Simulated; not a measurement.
# BN (triplet): correlated methods under varied settings at distance B1–N2 = 2.077 Å

Aim: run BN (triplet) at one geometry under a spread of methods and options, and see what each costs and gives.

Program: an electronic-structure code, Gaussian basis. Level of theory: the settings change from run to run. These are calculated values, not measurements.

12 further runs of the same task are left out: 11 that didn't finish, 1 set aside as unsound or not needed.

## Step 1: What is computed

The geometry derives from a PBE0/def2-TZVP stationary point (not a proven minimum). One bond is set to the value named and the two fragments are kept rigid.

2 atoms, charge 0, spin multiplicity 3.

Atoms are counted from 1 here; the program's logs count them from 0.

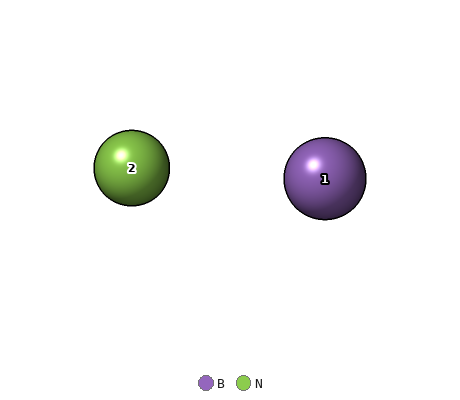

The structure; boron purple, nitrogen green; atoms are numbered from 1 in the order of the file.

## Step 2: BCCD(T) on ROHF/cc-pVDZ

Input file in.yaml:

```yaml
crystal:
  periodic: [false, false, false]
  atoms:
    - {symbol: B, position_ang: [0.000000, 0.000000, 0.000000]}
    - {symbol: N, position_ang: [0.000000, 0.000000, 2.077000]}
basis:
  gaussian: {orbitals: cc-pVDZ}
magnetization: {spin_polarized: false, initial_magnetization: 2}
correlation: {method: bccd_t, electrons: valence}
```

Started as:

```
$ dft run in.yaml --threads 1 --pin off --events-out ev --progress --plain --max-ram 2393MiB
```

Standard output (excerpt; [...] marks lines left out):

```text
Functional definition: HF
  name "HF"
  cite "Fock, Z. Phys. 61, 126 (1930) doi:10.1007/BF01340294"
  parent pbe
[...]
269 factors; integrals over basis functions are off by at most 1.1e-3 eV
[...]
mean field -2146.95495174 eV, -78.8991392182 hartree, gradient 1.1e-6 eV, S^2 2.000000; 10 other end points of the search recorded, 0 dependent functions left out
[...]
determinant -2146.95495174 eV, -78.8991392182 hartree, with singles and doubles -2152.55942307 eV, -79.1050997406 hartree
determinant -2145.46928767 eV, -78.8445420705 hartree, with singles and doubles -2151.52559718 eV, -79.0671073401 hartree
determinant -2138.37049321 eV, -78.5836661857 hartree, with singles and doubles -2144.30937613 eV, -78.8019161077 hartree
unrestricted determinant -2147.53381726 eV, -78.9204121337 hartree, S^2 2.6188
2 core orbitals not correlated: weight in the atoms' cores, before any rotation towards them, 1.000 or more for the frozen orbitals, at most 0.000 for the correlated occupied ones
reference -2146.95495174 eV, -78.8991392182 hartree; 5, 3 occupied and 21, 23 virtual orbitals, 269 factors
second order -4.29859185 eV of doubles, -0.10757672 eV of singles
cycle   1  -5.59549594 eV  change    9.0e-3 eV  update   1.8e-2
[...]
cycle  12  -5.59035653 eV  change    9.4e-6 eV  update   9.8e-6
perturbative correction -0.19490797 eV, -0.0071627358 hartree
Total energy: -2152.74021625 eV, -79.1117437674 hartree
```

Run time: 1.3 s. Hardware: 1 thread of Arm Neoverse V2, shared host.

From the report: correlation -5.7853 eV; largest double amplitude 0.13.

## Step 3: BCCD/6-31G

Input file in.yaml:

```yaml
crystal:
  periodic: [false, false, false]
  atoms:
    - {symbol: B, position_ang: [0.000000, 0.000000, 0.000000]}
    - {symbol: N, position_ang: [0.000000, 0.000000, 2.077000]}
basis:
  gaussian: {orbitals: 6-31G}
magnetization: {spin_polarized: false, initial_magnetization: 2}
hamiltonian: {xc: {name: PBE}}
correlation: {method: bccd, electrons: all}
output: {forces: true}
```

Launched as before.

Standard output (excerpt; [...] marks lines left out):

```text
Functional definition: PBE
  name "PBE"
  cite "Perdew, Burke & Ernzerhof, Phys. Rev. Lett. 77, 3865 (1996) doi:10.1103/PhysRevLett.77.3865"
  parent pbe
[...]
258 factors; integrals over basis functions are off by at most 1.1e-4 eV
[...]
mean field -2154.76428527 eV, -79.1861269321 hartree, gradient 4.3e-6 eV, S^2 2.000000; 6 other end points of the search recorded, 0 dependent functions left out
[...]
unrestricted determinant -2147.02022712 eV, -78.9015380439 hartree, S^2 2.6127
reference -2145.82234344 eV, -78.8575166308 hartree; 7, 5 occupied and 11, 13 virtual orbitals, 258 factors
second order -3.35979236 eV of doubles, -0.51667894 eV of singles
cycle   1  -3.90056733 eV  change   -5.0e-2 eV  update   1.3e-1
[...]
cycle  18  -4.45410374 eV  change   -3.8e-7 eV  update   2.7e-7
WARN: the results are in doubt because among natural orbitals full CI differs from the method by -0.084 eV
[...]
Total energy: -2150.27644718 eV, -79.0212019242 hartree
Atom 0 at     0.000000     0.000000     0.000000 Å, force    -0.000000    -0.000000     2.085708 eV/Å
Atom 1 at     0.000000     0.000000     2.077000 Å, force     0.000000     0.000000    -2.085708 eV/Å
Dipole moment:    -0.000000    -0.000000    -0.359032 e Å
In doubt: among natural orbitals full CI differs from the method by -0.084 eV
```

Wall time 2.1 s (1 thread of Arm Neoverse V2, shared host).

From the report: correlation -4.4541 eV; largest double amplitude 0.15. The program marks this result as in doubt; its last lines say why.

## Step 4: CISD/aug-cc-pVDZ

Input file in.yaml:

```yaml
crystal:
  periodic: [false, false, false]
  atoms:
    - {symbol: B, position_ang: [0.000000, 0.000000, 0.000000]}
    - {symbol: N, position_ang: [0.000000, 0.000000, 2.077000]}
basis:
  gaussian: {orbitals: aug-cc-pVDZ}
magnetization: {spin_polarized: false, initial_magnetization: 2}
correlation: {active_space: {ras: {orbitals: [3, 2, 39], electrons: 8, max_holes: 2, max_particles: 2}, fixed_orbitals: true}}
output: {forces: true}
```

Same command.

Standard output (excerpt; [...] marks lines left out):

```text
Functional definition: HF
  name "HF"
  cite "Fock, Z. Phys. 61, 126 (1930) doi:10.1007/BF01340294"
  parent pbe
[...]
460 factors; integrals over basis functions are off by at most 7.0e-4 eV
[...]
mean field -2147.13593276 eV, -78.9057901480 hartree, gradient 1.5e-6 eV, S^2 2.000000; 13 other end points of the search recorded, 0 dependent functions left out
reference -2147.13593276 eV, -78.9057901480 hartree; 7, 5 occupied and 39, 41 virtual orbitals, 460 factors
state -2152.55751178 eV, -79.1050295021 hartree
[...]
Total energy: -2152.55751178 eV, -79.1050295021 hartree
Atom 0 at     0.000000     0.000000     0.000000 Å, force    -0.000000     0.000000     3.134098 eV/Å
Atom 1 at     0.000000     0.000000     2.077000 Å, force     0.000000    -0.000000    -3.134098 eV/Å
Dipole moment:    -0.000000    -0.000000    -0.310535 e Å
```

Wall time 3.7 s (1 thread of Arm Neoverse V2, shared host).

From the report: 32,706 determinants.

## Step 5: CCSDT(Q)/B on ROHF/6-31G*

Input file in.yaml:

```yaml
crystal:
  periodic: [false, false, false]
  atoms:
    - {symbol: B, position_ang: [0.000000, 0.000000, 0.000000]}
    - {symbol: N, position_ang: [0.000000, 0.000000, 2.077000]}
basis:
  gaussian: {orbitals: "6-31G*"}
magnetization: {spin_polarized: false, initial_magnetization: 2}
correlation: {method: ccsdt_q_b, electrons: outside_noble_gas}
```

The command is unchanged.

Standard output (excerpt; [...] marks lines left out):

```text
Functional definition: HF
  name "HF"
  cite "Fock, Z. Phys. 61, 126 (1930) doi:10.1007/BF01340294"
  parent pbe
[...]
484 factors; integrals over basis functions are off by at most 6.8e-8 eV
[...]
mean field -2146.68055523 eV, -78.8890553324 hartree, gradient 2.2e-6 eV, S^2 2.000000; 11 other end points of the search recorded, 0 dependent functions left out
[...]
determinant -2146.68055523 eV, -78.8890553324 hartree, with singles and doubles -2152.27856709 eV, -79.0947784738 hartree
determinant -2145.17065532 eV, -78.8335675340 hartree, with singles and doubles -2151.14984827 eV, -79.0532988223 hartree
determinant -2138.06447126 eV, -78.5724200867 hartree, with singles and doubles -2144.00100177 eV, -78.7905835588 hartree
unrestricted determinant -2147.25435008 eV, -78.9101419042 hartree, S^2 2.5868
2 core orbitals not correlated: weight in the atoms' cores, before any rotation towards them, 1.000 or more for the frozen orbitals, at most 0.000 for the correlated occupied ones
reference -2146.68055523 eV, -78.8890553324 hartree; 5, 3 occupied and 23, 25 virtual orbitals, 484 factors
second order -4.32008044 eV of doubles, -0.10860037 eV of singles
cycle   1  -5.08289527 eV  change   -6.5e-1 eV  update   1.0e-1
[...]
cycle  26  -5.82348808 eV  change   -2.0e-7 eV  update   4.8e-7
perturbative correction -0.01521037 eV, -0.0005589708 hartree
Total energy: -2152.51925368 eV, -79.1036235428 hartree
```

Run time: 6 s. Hardware: 1 thread of Arm Neoverse V2, shared host.

From the report: correlation -5.8387 eV; T1 0.041; largest double amplitude 0.17.

## Step 6: The runs in one table

 † marks a result that the program doubts.

```csv
level,correlated,functions,energy (eV),time
BCCD(T) on ROHF/cc-pVDZ,valence,28,-2152.7402,1.3 s
BCCD/6-31G (on PBE orbitals) †,all,18,-2150.2764,2.1 s
CISD/aug-cc-pVDZ,valence,46,-2152.5575,3.7 s
CCSDT(Q)/B on ROHF/6-31G*,outside noble gas,30,-2152.5193,6 s
```

## Step 7: Summary of results

| quantity | value |
| --- | --- |
| runs | 4 |
| quickest | BCCD(T) on ROHF/cc-pVDZ, 1.3 s |
| slowest | CCSDT(Q)/B on ROHF/6-31G*, 6 s |

**Reading.** Total energies in different bases, with other cores or another treatment of relativity can't be set against each other. CCSDT(Q)/B on ROHF/6-31G* took 5 times as long as BCCD(T) on ROHF/cc-pVDZ; the jobs differ in more than the method.
